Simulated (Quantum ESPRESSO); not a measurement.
# Atomic motion in the optical modes of LiCl

LiCl in the hexagonal space group P6₃mc. Drawn are three of the zone-centre modes. The arrows give direction and relative size of each atom's displacement. Modes computed with LDA in Quantum ESPRESSO, at the computed lattice constants.

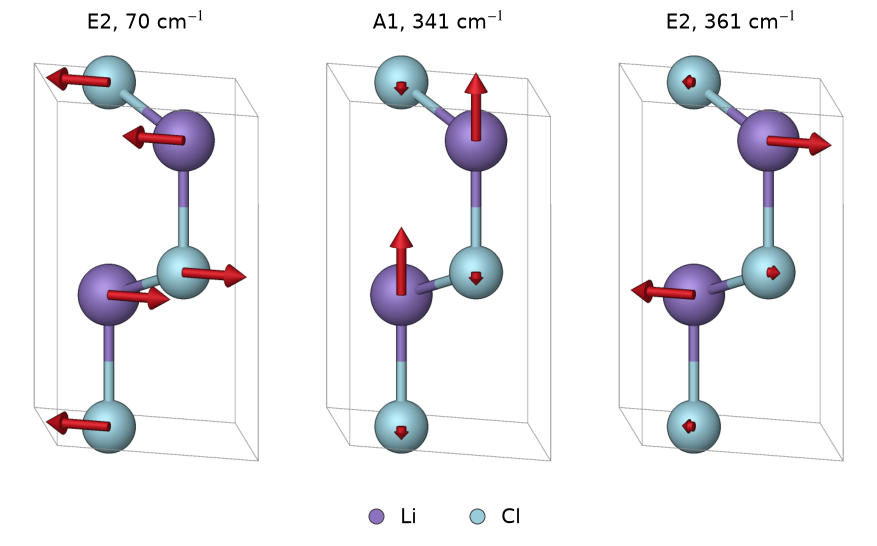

- The E2 mode at 70 cm⁻¹ is twofold, so the motion can also point elsewhere; in it Cl has 84 % of the kinetic energy. It is seen in Raman scattering.
- The A1 mode at 341 cm⁻¹: Li has 84 % of the kinetic energy. It is active in infrared absorption and Raman scattering.
- The E2 mode at 361 cm⁻¹ is twofold, so the motion can also point elsewhere; in it Li has 84 % of the kinetic energy. It is seen in Raman scattering.
- The electric field that a polar vibration sets up near the zone centre splits off a longitudinal mode at a higher frequency, which isn't drawn here.

This is not the usual form of LiCl, which has the space group Fm3̄m.

Wall times in the study that this comes from, which may hold more runs than are used here (LDA, LiCl, 4 atoms, k-mesh 6×6×4, cutoff 66 Ry), on shared hosts:

| program | run | hardware | wall time |
| --- | --- | --- | --- |
| Quantum ESPRESSO's pw.x | SCF | 8 MPI ranks of Arm Neoverse V2 | 3.8 s |
| Quantum ESPRESSO's ph.x | phonons by linear response | 8 MPI ranks of Arm Neoverse V2 | 3.4 min |
| Quantum ESPRESSO's dynmat.x | zone-centre modes, IR and Raman | 1 thread of Arm Neoverse V2 | 0.47 s |

Each time is that of one step. Some steps read the files of earlier runs, which need not all be listed here.

[This study's Quantum ESPRESSO runs used a patched development version (8.0dev).]
